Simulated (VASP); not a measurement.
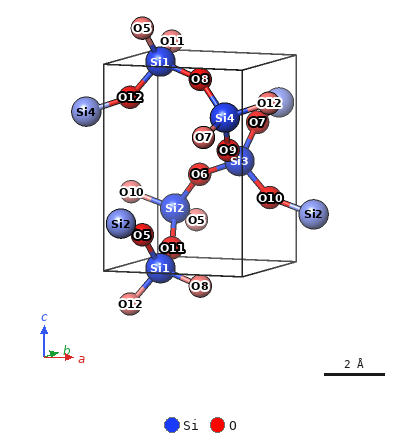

Fig. 1: The structure (ball-and-stick view of the cell of the calculation, seen slightly off an axis; neighbours outside the cell are drawn fainter; atoms are numbered from 1 in the order of the input). An atom can appear more than once, as a periodic image.

**Run report: SiO₂, Born-charge calculation (part 1 of 4)**

System: SiO₂ (12 atoms in the cell).
Method: Kohn-Sham DFT of a periodic cell, LDA, VASP PAW LDA potentials, recommended, no spin polarisation (VASP 6.6.1).

The structure derives from an entry of the Crystallography Open Database.

## INCAR
```
SYSTEM = SiO2
PREC = Accurate
ENCUT = 600
EDIFF = 1E-8
ISMEAR = 0
SIGMA = 0.02
LREAL = .False.
LASPH = .True.
NELM = 80
ALGO = Normal
ISIF = 2
LWAVE = .False.
LCHARG = .False.
GGA = CA
LEPSILON = .True.
IBRION = 8
NSW = 1
```

## KPOINTS
```
Automatic mesh
0
Gamma
  4 4 4
  0 0 0
```

## POSCAR
```
SiO2
1.0
    4.9877000000      0.0000000000      0.0000000000
    0.0000000000      4.9877000000      0.0000000000
    0.0000000000      0.0000000000      6.9697000000
Si O
4 8
Direct
    0.2949000000      0.2949000000      0.0000000000
    0.2051000000      0.7949000000      0.2500000000
    0.7051000000      0.7051000000      0.5000000000
    0.7949000000      0.2051000000      0.7500000000
    0.2416000000      0.0968000000      0.1747000000
    0.4032000000      0.7416000000      0.4247000000
    0.7584000000      0.9032000000      0.6747000000
    0.5968000000      0.2584000000      0.9247000000
    0.7416000000      0.4032000000      0.5753000000
    0.9032000000      0.7584000000      0.3253000000
    0.2584000000      0.5968000000      0.0753000000
    0.0968000000      0.2416000000      0.8253000000
```

Run on 1 thread of Intel Xeon (Sapphire Rapids), 64 GiB of memory available, shared host.

Command:
```bash
cat potpaw_LDA.64/Si/POTCAR potpaw_LDA.64/O/POTCAR > POTCAR
mpirun -np 1 vasp_std > vasp.out
```

## OSZICAR
```
N       E                     dE             d eps       ncg     rms          rms(c)
DAV:   1     0.466095005962E+03    0.46610E+03   -0.36017E+04  1404   0.168E+03
DAV:   2    -0.804186128098E+02   -0.54651E+03   -0.53009E+03  1800   0.359E+02
DAV:   3    -0.117132760989E+03   -0.36714E+02   -0.36579E+02  1649   0.103E+02
DAV:   4    -0.117719296414E+03   -0.58654E+00   -0.58549E+00  1680   0.139E+01
DAV:   5    -0.117732041937E+03   -0.12746E-01   -0.12742E-01  1600   0.197E+00    0.310E+01
DAV:   6    -0.104137591085E+03    0.13594E+02   -0.60525E+01  1607   0.373E+01    0.151E+01
DAV:   7    -0.103877258036E+03    0.26033E+00   -0.15185E+00  1756   0.566E+00    0.545E+00
DAV:   8    -0.103749771507E+03    0.12749E+00   -0.88741E-02  1642   0.196E+00    0.194E+00
DAV:   9    -0.103732470237E+03    0.17301E-01   -0.30177E-02  1656   0.112E+00    0.331E-01
DAV:  10    -0.103733907108E+03   -0.14369E-02   -0.42756E-03  1635   0.341E-01    0.114E-01
[... 195 further cycles ...]
RMM:  10    -0.371240997530E+00   -0.10153E-05    0.11465E-06  4856   0.504E-04    0.119E-04
RMM:  11    -0.371241382976E+00   -0.38545E-06    0.12330E-06  4971   0.252E-04    0.381E-05
RMM:  12    -0.371241474463E+00   -0.91486E-07    0.15248E-06  5027   0.150E-04    0.152E-05
RMM:  13    -0.371241353327E+00    0.12114E-06    0.17761E-06  5279   0.118E-04    0.576E-06
RMM:  14    -0.371241360357E+00   -0.70300E-08    0.16956E-06  5329   0.112E-04    0.247E-06
RMM:  15    -0.371241354610E+00    0.57465E-08    0.17705E-06  5460   0.110E-04    0.854E-07
RMM:  16    -0.371241357653E+00   -0.30426E-08    0.17083E-06  5367   0.110E-04    0.731E-07
RMM:  17    -0.371241353935E+00    0.37179E-08    0.16959E-06  5482   0.109E-04    0.195E-07
RMM:  18    -0.371241354581E+00   -0.64634E-09    0.17100E-06  5511   0.109E-04    0.201E-07
RMM:  19    -0.371241354285E+00    0.29616E-09    0.17036E-06  5613   0.109E-04    0.546E-08
 Linear response finished
```

## Parts of OUTCAR
```
SYSTEM = SiO2
   PREC = Accurate
   ENCUT = 600
   EDIFF = 1E-8
   ISMEAR = 0
   LREAL = .False.
   LASPH = .True.
   NELM = 80
   ISIF = 2
   GGA = CA
   LEPSILON = .True.
   IBRION = 8
   NSW = 1

 ion  position               nearest neighbor table
   1  0.295  0.295  0.000-   5 1.59  12 1.59  11 1.60   8 1.60   2 3.08   4 3.08   2 3.08   4 3.08

   2  0.205  0.795  0.250-   6 1.59  11 1.59  10 1.60   5 1.60   1 3.08   3 3.08   1 3.08   3 3.08

   3  0.705  0.705  0.500-   7 1.59  10 1.59   9 1.60   6 1.60   2 3.08   4 3.08   4 3.08   2 3.08

   4  0.795  0.205  0.750-   8 1.59   9 1.59   7 1.60  12 1.60   1 3.08   3 3.08   3 3.08   1 3.08

   5  0.242  0.097  0.175-   1 1.59   2 1.60
   6  0.403  0.742  0.425-   2 1.59   3 1.60
   7  0.758  0.903  0.675-   3 1.59   4 1.60
   8  0.597  0.258  0.925-   4 1.59   1 1.60
   9  0.742  0.403  0.575-   4 1.59   3 1.60
  10  0.903  0.758  0.325-   3 1.59   2 1.60
  11  0.258  0.597  0.075-   2 1.59   1 1.60
  12  0.097  0.242  0.825-   1 1.59   4 1.60

  LATTYP: Found a simple tetragonal cell.
 ALAT       =     4.9877000000
 C/A-ratio  =     1.3973775488

  Lattice vectors:

 A1 = (   4.9877000000,   0.0000000000,   0.0000000000)
 A2 = (   0.0000000000,   4.9877000000,   0.0000000000)
 A3 = (   0.0000000000,   0.0000000000,   6.9697000000)

Analysis of symmetry for initial positions (statically):
=====================================================================
 Subroutine PRICEL returns:
 Original cell was already a primitive cell.

 Routine SETGRP: Setting up the symmetry group for a
 simple tetragonal supercell.

 Subroutine GETGRP returns: Found  8 space group operations
 (whereof  2 operations were pure point group operations)
 out of a pool of 16 trial point group operations.

The static configuration has the point symmetry C_2 .
 The point group associated with its full space group is D_4 .

Analysis of symmetry for dynamics (positions and initial velocities):
=====================================================================
 Subroutine PRICEL returns:
 Original cell was already a primitive cell.

 Routine SETGRP: Setting up the symmetry group for a
 simple tetragonal supercell.

 Subroutine GETGRP returns: Found  8 space group operations
 (whereof  2 operations were pure point group operations)
 out of a pool of 16 trial point group operations.

The dynamic configuration has the point symmetry C_2 .
 The point group associated with its full space group is D_4 .

 Subroutine INISYM returns: Found  8 space group operations
 (whereof  2 operations are pure point group operations),
 and found     1 'primitive' translations

----------------------------------------------------------------------------------------

                                     Primitive cell

  volume of cell :     173.3863

  direct lattice vectors                    reciprocal lattice vectors
     4.987700000  0.000000000  0.000000000     0.200493213  0.000000000  0.000000000
     0.000000000  4.987700000  0.000000000     0.000000000  0.200493213  0.000000000
     0.000000000  0.000000000  6.969700000     0.000000000  0.000000000  0.143478198

  length of vectors
     4.987700000  4.987700000  6.969700000     0.200493213  0.200493213  0.143478198

  position of ions in fractional coordinates (direct lattice)
     0.294900000  0.294900000  0.000000000
     0.205100000  0.794900000  0.250000000
     0.705100000  0.705100000  0.500000000
     0.794900000  0.205100000  0.750000000
     0.241600000  0.096800000  0.174700000
     0.403200000  0.741600000  0.424700000
     0.758400000  0.903200000  0.674700000
     0.596800000  0.258400000  0.924700000
     0.741600000  0.403200000  0.575300000
     0.903200000  0.758400000  0.325300000
     0.258400000  0.596800000  0.075300000
     0.096800000  0.241600000  0.825300000

  ion indices of the primitive-cell ions
   primitive index   ion index
                 1           1
                 2           2
                 3           3
                 4           4
                 5           5
                 6           6
                 7           7
                 8           8
                 9           9
                10          10
                11          11
                12          12

----------------------------------------------------------------------------------------

 KPOINTS: Automatic mesh

Automatic generation of k-mesh.
 Grid dimensions read from file:
 generate k-points for:    4    4    4

 Generating k-lattice:

  Cartesian coordinates                     Fractional coordinates (reciprocal lattice)
     0.050123303  0.000000000  0.000000000     0.250000000  0.000000000  0.000000000
     0.000000000  0.050123303  0.000000000     0.000000000  0.250000000  0.000000000
     0.000000000  0.000000000  0.035869550     0.000000000  0.000000000  0.250000000

  Length of vectors
     0.050123303  0.050123303  0.035869550

  Shift w.r.t. Gamma in fractional coordinates (k-lattice)
     0.000000000  0.000000000  0.000000000

 Subroutine IBZKPT returns following result:
 ===========================================

 Found     18 irreducible k-points:

 Following reciprocal coordinates:
            Coordinates               Weight
  0.000000  0.000000  0.000000      1.000000
  0.250000  0.000000  0.000000      4.000000
  0.500000  0.000000  0.000000      2.000000
  0.250000  0.250000  0.000000      4.000000
  0.500000  0.250000  0.000000      4.000000
  0.500000  0.500000  0.000000      1.000000
  0.000000  0.000000  0.250000      2.000000
  0.250000  0.000000  0.250000      8.000000
  0.500000  0.000000  0.250000      4.000000
  0.250000  0.250000  0.250000      8.000000
  0.500000  0.250000  0.250000      8.000000
  0.500000  0.500000  0.250000      2.000000
  0.000000  0.000000  0.500000      1.000000
  0.250000  0.000000  0.500000      4.000000
  0.500000  0.000000  0.500000      2.000000
  0.250000  0.250000  0.500000      4.000000
  0.500000  0.250000  0.500000      4.000000
  0.500000  0.500000  0.500000      1.000000
   k-points           NKPTS =     18   k-points in BZ     NKDIM =     18   number of bands    NBANDS=     39
   number of dos      NEDOS =    301   number of ions     NIONS =     12
   total plane-waves  NPLWV =  89600
   dimension x,y,z NGX =    40 NGY =   40 NGZ =   56
   dimension x,y,z NGXF=    80 NGYF=   80 NGZF=  112
   ions per type =               4   8
   NGX,Y,Z   is equivalent  to a cutoff of  13.33, 13.33, 13.36 a.u.
   NGXF,Y,Z  is equivalent  to a cutoff of  26.66, 26.66, 26.71 a.u.
 SYSTEM =  SiO2
   PREC   = accura    normal or accurate (medium, high low for compatibility)
   ISTART =      0    job   : 0-new  1-cont  2-samecut
   ICHARG =      2    charge: 1-file 2-atom 10-const
   ISPIN  =      1    spin polarized calculation?
   LNONCOLLINEAR =      F non collinear calculations
   LSORBIT =      F    spin-orbit coupling
   LASPH  =      T    aspherical Exc in radial PAW
   ENCUT  =  600.0 eV  44.10 Ry    6.64 a.u.   9.96  9.96 13.92*2*pi/ulx,y,z
   NELM   =     80;   NELMIN=  2; NELMDL= -5     # of ELM steps
   EDIFF  = 0.1E-07   stopping-criterion for ELM
   LREAL  =      F    real-space projection
   EDIFFG = 0.1E-06   stopping-criterion for IOM
   NSW    =      1    number of steps for IOM
   IBRION =      8    ionic relax: 0-MD 1-quasi-New 2-CG
   NFREE  =      0    steps in history (QN), initial steepest desc. (CG)
   ISIF   =      2    stress and relaxation
   ISYM   =      2    0-nonsym 1-usesym 2-fastsym
   POTIM  = 0.5000    time-step for ionic-motion
   TEBEG  =    0.0;   TEEND  =   0.0 temperature during run
   PSTRESS=    0.0 pullay stress
   NELECT =      64.0000    total number of electrons
   NUPDOWN=      -1.0000    fix difference up-down
   EMIN   =  10.00;   EMAX   =-10.00  energy-range for DOS
   EFERMI =   0.00;   METHOD = LEGACY
   ISMEAR =     0;   SIGMA  =   0.02  broadening in eV -4-tet -1-fermi 0-gaus
   EFERMI_NEDOS =   21; number of points for ismear=-14 and -15
   IALGO  =     38    algorithm
   IMIX   =      4    mixing-type and parameters
     AMIX     =   0.40;   BMIX     =  1.00
     AMIX_MAG =   1.60;   BMIX_MAG =  1.00
  volume/ion in A,a.u.               =      14.45        97.51
  Fermi-wavevector in a.u.,A,eV,Ry     =   1.174347  2.219195 18.763682  1.379092
  Thomas-Fermi vector in A             =   2.310746
   LORBIT       =      0    0 simple, 1 ext, 2 COOP (PROOUT), +10 PAW based schemes
   GGA     = CA    functional components
   LHFCALC =     F    Hartree Fock is set to
   AEXX    =    0.0000 exact exchange contribution
   IVDW    =     0    specifies the selected vdW correction
   LEPSILON=     T    determine dielectric tensor
   LRPA    =     F    only Hartree local field effects (RPA)
 non-spin polarized calculation
 Gauss-broadening in eV      SIGMA  =   0.02
  energy-cutoff  :      600.00
  volume of cell :      173.39
 maximum number of plane-waves:      5808
 NGX is ok and might be reduce to    40
   NGX = 19   NGY = 19   NGZ = 27

--------------------------------------- Ionic step        1  -------------------------------------------

 number of electron      64.0000018 magnetization

 E-fermi :  -0.0905     XC(G=0):  -8.8993     alpha+bet : -9.0701

 val. band max:       -0.1844886229   @ k =   0.0000   0.0000   0.0000
 cond. band min:       5.3746179927   @ k =   0.0000   0.0000   0.0000
 fundamental gap:      5.5591066156
 Fermi energy:        -0.0905482473

 k-point     1 :       0.0000    0.0000    0.0000
  band No.  band energies     occupation
      1     -19.5240      2.00000
      2     -18.5818      2.00000
      3     -18.5818      2.00000
      4     -17.3307      2.00000
      5     -17.2935      2.00000
      6     -17.2834      2.00000
      7     -17.2690      2.00000
      8     -17.2690      2.00000
      9      -9.9130      2.00000
     10      -7.7386      2.00000
     11      -7.7386      2.00000
     12      -6.1504      2.00000
     13      -6.0271      2.00000
     14      -6.0271      2.00000
     15      -5.5198      2.00000
     16      -5.3496      2.00000
     17      -3.2320      2.00000
     18      -3.2320      2.00000
     19      -3.2274      2.00000
     20      -2.6730      2.00000
     21      -2.6277      2.00000
     22      -2.3462      2.00000
     23      -2.1179      2.00000
     24      -2.0714      2.00000
     25      -2.0714      2.00000
     26      -1.5676      2.00000
     27      -1.5676      2.00000
     28      -1.3356      2.00000
     29      -0.8488      2.00000
     30      -0.4163      2.00000
     31      -0.4163      2.00000
     32      -0.1845      2.00000
     33       5.3746      0.00000
     34       8.4566      0.00000
     35       8.4566      0.00000
     36       8.8397      0.00000
     37       8.8397      0.00000
     38       9.3152      0.00000
     39       9.4931      0.00000

 k-point     2 :       0.2500    0.0000    0.0000
  band No.  band energies     occupation
      1     -19.3928      2.00000
      2     -18.7209      2.00000
      3     -18.4215      2.00000
      4     -17.5032      2.00000
      5     -17.3387      2.00000
      6     -17.3196      2.00000
      7     -17.2844      2.00000
      8     -17.2711      2.00000
      9      -9.5708      2.00000
     10      -8.0592      2.00000
     11      -7.3854      2.00000
     12      -6.1843      2.00000
     13      -6.0040      2.00000
     14      -5.9109      2.00000
     15      -5.5762      2.00000
     16      -5.4000      2.00000
     17      -3.5064      2.00000
     18      -3.1281      2.00000
     19      -3.0391      2.00000
     20      -2.6451      2.00000
     21      -2.5684      2.00000
     22      -2.5206      2.00000
     23      -2.3036      2.00000
     24      -2.0428      2.00000
     25      -1.9280      2.00000
     26      -1.7837      2.00000
     27      -1.4569      2.00000
     28      -1.3354      2.00000
     29      -0.8915      2.00000
     30      -0.6513      2.00000
     31      -0.4782      2.00000
     32      -0.3816      2.00000
     33       5.9852      0.00000
     34       8.5957      0.00000
     35       8.6247      0.00000
     36       8.9430      0.00000
     37       9.0912      0.00000
     38       9.2416      0.00000
     39       9.5221      0.00000

 k-point     3 :       0.5000    0.0000    0.0000
  band No.  band energies     occupation
      1     -19.0626      2.00000
      2     -19.0626      2.00000
      3     -17.9975      2.00000
      4     -17.9975      2.00000
      5     -17.3462      2.00000
      6     -17.3462      2.00000
      7     -17.2772      2.00000
      8     -17.2772      2.00000
      9      -8.8028      2.00000
     10      -8.8028      2.00000
     11      -6.6773      2.00000
     12      -6.6773      2.00000
     13      -5.7698      2.00000
     14      -5.7698      2.00000
     15      -5.5960      2.00000
     16      -5.5960      2.00000
     17      -3.3314      2.00000
     18      -3.3314      2.00000
     19      -2.9404      2.00000
     20      -2.9404      2.00000
     21      -2.5433      2.00000
     22      -2.5433      2.00000
     23      -2.2399      2.00000
     24      -2.2399      2.00000
     25      -1.8893      2.00000
     26      -1.8893      2.00000
     27      -1.2522      2.00000
     28      -1.2522      2.00000
     29      -0.8594      2.00000
     30      -0.8594      2.00000
     31      -0.6404      2.00000
     32      -0.6404      2.00000
     33       7.3992      0.00000
     34       7.3992      0.00000
     35       8.8646      0.00000
     36       8.8646      0.00000
     37       9.3688      0.00000
     38       9.3689      0.00000
     39       9.6797      0.00000
```

Run time: the VASP run behind this (12 atoms in its input) took 65 min of wall time on one MPI rank of Intel Xeon Platinum 8488C (Sapphire Rapids). The machine was shared, so the time is rough.
